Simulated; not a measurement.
# ZnS (Wurtzite-2H, P6_3mc): mode 4 E2 against volume, fitted and tested on a withheld row

The database entry behind the starting cell differs from later determinations by our own check (about 0.4 % short), so it need not match the best structure at ambient conditions.

System: ZnS (Wurtzite-2H, P6_3mc), 2 S and 2 Zn in the cell. From the study “ZnS (Wurtzite-2H, P6_3mc): zone-centre modes under pressure”.

Method: DFT PBE, scalar-relativistic, plane waves, PAW; PAW set soft_1. Settings shared by all rows: cutoff 420 eV. These are harmonic frequencies at zero temperature: anharmonic shifts, linewidths and thermal expansion are left out. Only the zone centre was solved, so an instability at another wavevector cannot show here.

Without the LO-TO term; each mode is tracked from rest by its pattern, and modes that stay within 0.3 cm⁻¹ of each other stand once; shape and atoms are relaxed in each cell where symmetry leaves them free.

Computed values, one withheld:

```csv
volume (Å³/atom),mode 4 E2 (cm⁻¹)
18.167,58.48
18.571,?
18.975,64.50
19.379,66.77
19.782,68.66
19.984,69.47
20.186,70.21
20.59,71.47
20.993,72.49
21.397,73.29
```

Q: Fit the rows given and predict the mode 4 E2 at volume = 18.571 Å³/atom.

**Law.** A mode obeys ln ω = const − γ ln V where its Grüneisen parameter γ is constant; over this range γ drifts, so a cubic in u = ln(V/19.984) is fitted. In symbols, ln ω = c0 + c1 u + c2 u² + c3 u³, with mode 4 E2 in cm⁻¹.

**Fit.** Least squares on 9 rows gives c0 = 4.2411, c1 = 1.0955, c2 = -5.7832 and c3 = 17.7064.

| volume (Å³/atom) | ln ω | computed | fit | computed − fit |
| --- | --- | --- | --- | --- |
| 18.167 | 4.0687 | 58.48 | 58.486 | -0.006 |
| 18.975 | 4.1667 | 64.50 | 64.480 | 0.020 |
| 19.379 | 4.2013 | 66.77 | 66.783 | -0.013 |
| 19.782 | 4.2292 | 68.66 | 68.673 | -0.013 |
| 19.984 | 4.2409 | 69.47 | 69.484 | -0.014 |
| 20.186 | 4.2515 | 70.21 | 70.214 | -0.004 |
| 20.59 | 4.2693 | 71.47 | 71.460 | 0.010 |
| 20.993 | 4.2834 | 72.49 | 72.468 | 0.022 |
| 21.397 | 4.2944 | 73.29 | 73.303 | -0.013 |

At u = 0 the slope gives γ = −c1 = -1.1, and γ changes by −2 c2 = 11.6 per unit of ln V.

**Prediction.** At volume = 18.571 Å³/atom, the fit gives ln ω = 4.1227, so the law predicts 61.725 cm⁻¹. The computed value is 61.75 cm⁻¹, 0.025 above the prediction (under 0.1 % of it). The row lies between fitted rows, so this is an interpolation.

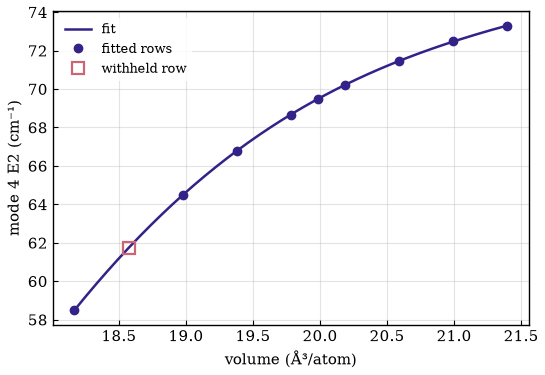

The rows, the fitted law and the withheld row.

Measured cost of this study's runs, whether or not they are used above (PBE, ZnS, 4 atoms, cutoff 420 eV), all on 8 threads of Intel Xeon at 2.70GHz, shared host:

| run | k-mesh | runs | wall time |
| --- | --- | --- | --- |
| cell relaxation | 9×9×6 | 1 | 8.3 s |
| cell relaxation | 12×12×8 | 10 | 6.8 to 17 s each |
| DFPT phonons and Raman tensors | 12×12×8 | 1 | 5.3 min |
| DFPT phonons | 12×12×8 | 9 | 90 s to 2.4 min each |

[Logs are printed without paths, hosts, clocks, repeated set-up lines and the standing remarks that a program may print on its own settings, such as how far it seeks lower states.]

[Hosts, paths, dates, database ids (printed as entryN), source tags and the programs' standing remarks are cut or masked in the printed files.]
